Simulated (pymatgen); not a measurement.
# X-ray and neutron powder patterns of Sr₄Bi₃

Sr₄Bi₃ in the cubic space group I4̄3d; a = 10.101 Å. Both patterns were computed from this one structure by kinematic theory, for Cu Kα₁ radiation (1.5406 Å) and neutrons of 1.1545 Å (nuclear scattering alone). The axis Q = 4π sin θ/λ doesn’t depend on the wavelength, so lines of the same planes stand at the same place.

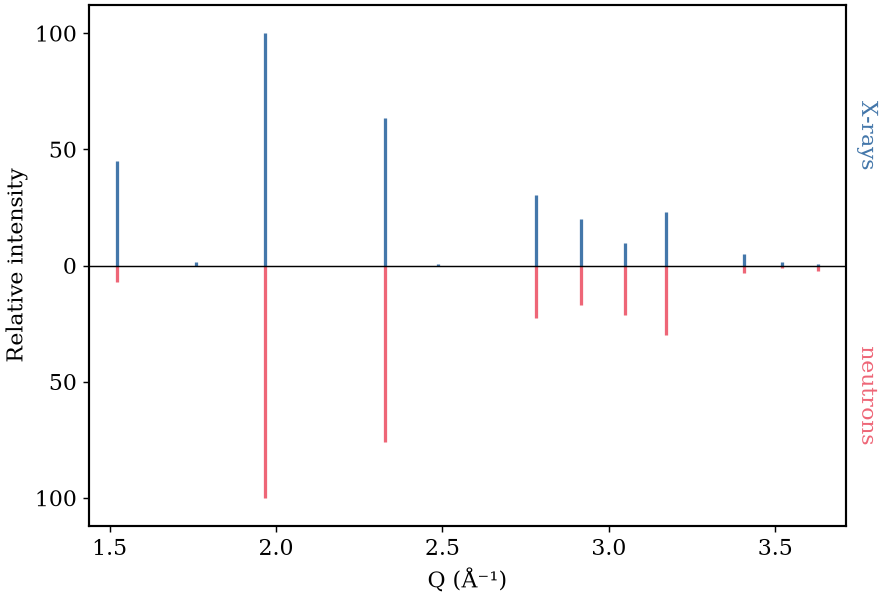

(310), at d = 3.194 Å, is the strongest line with both in the range shown. (211) goes from 45 % with X-rays to 7 % with neutrons. X-rays scatter from electrons, so Bi with 83 of them outweighs Sr with 38, and the atoms' scattering falls off towards high Q. Neutrons scatter from nuclei, without such a fall-off, and with scattering lengths that have nothing to do with the number of electrons: 8.5 fm for Bi and 7.0 fm for Sr. The X-ray pattern was computed with B factors of 0.7 to 1.1 Å², the neutron pattern with the atoms at rest. Both patterns are scaled to their strongest line in the range shown; lines under about 0.5 % are missing.

What the underlying runs cost (pymatgen, Sr4Bi3), all on 1 thread of Arm Neoverse V1, shared host:

| run | wall time |
| --- | --- |
| X-ray powder pattern | 1.6 s |
| neutron powder pattern | 1.6 s |
